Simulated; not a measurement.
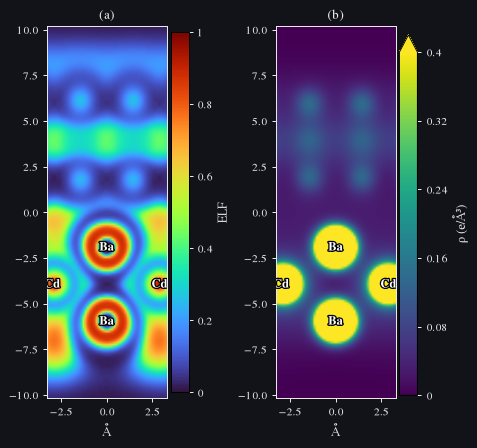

*Ba$_{2}$Cd (slab). (a) electron localisation function; (b) valence charge density (pseudo) on the (11̄0) plane of the calculation cell, a cut from vacuum to vacuum.*

Theory: DFT PBE+D3(BJ), scalar-relativistic, plane waves, PAW.

### What does the map show?

- The plane passes through Ba and Cd nuclei.
- Ba–Cd (3.57 Å): ρ at the midpoint is about 0.1 e/Å³; the ELF is about 0.15 at the midpoint (no shared electron pair shows on this line).
- Ba–Ba (4.05 Å): ρ is about 0.04 e/Å³ halfway; the ELF is about 0 at the midpoint; no shared electron pair shows on this line.
- The density dies away to nearly zero in the vacuum.
- The features right at Ba and Cd lie inside the PAW spheres, where the map follows smoothed inner orbitals and isn't to be read closely.

Cost: the PBE+D3(BJ) single point behind this (6 atoms in its input) took 1.8 min of wall time on one thread of AMD EPYC 7R43 (Zen 3), with a peak memory of 0.77 GiB. The host was shared with other jobs. The program was a development build.
